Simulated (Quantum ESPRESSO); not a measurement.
# Counting the atoms in a cell of YCo₂Ge₂

YCo₂Ge₂, tetragonal, space group I4/mmm (No. 139); a = 3.893 Å and c = 10.025 Å. This is the relaxed structure, by PBEsol in Quantum ESPRESSO.

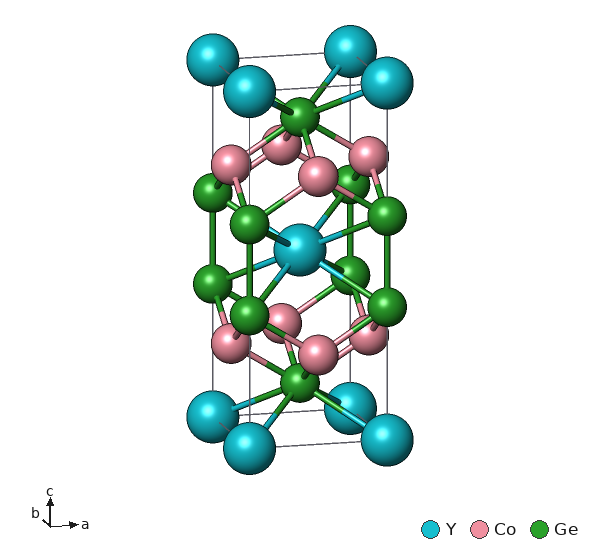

The picture shows more atoms than one cell owns: a corner is shared by eight cells, an edge by four and a face by two. That gives:

| element | place | drawn | share of each | atoms |
| --- | --- | --- | --- | --- |
| Y | at a corner | 8 | 1/8 | 1 |
| Y | inside | 1 | 1 | 1 |
| Co | on a face | 8 | 1/2 | 4 |
| Ge | on an edge | 8 | 1/4 | 2 |
| Ge | inside | 2 | 1 | 2 |

So the cell holds 2 Y, 4 Co and 4 Ge, which is two formula units of YCo₂Ge₂.

Its volume is 151.94 Å³ and the atoms in it weigh 704.06 u, so the density is 704.06 × 1.6605 / 151.94 = 7.69 g/cm³.

The run (Quantum ESPRESSO's pw.x, cell relaxation, PBEsol, spin-polarised, YCo2Ge2, 5 atoms, k-mesh 8×8×8, cutoff 612.3 eV) took 10 min on 8 MPI ranks of Arm Neoverse V2, shared host.

[This study's Quantum ESPRESSO runs used version 7.5.]
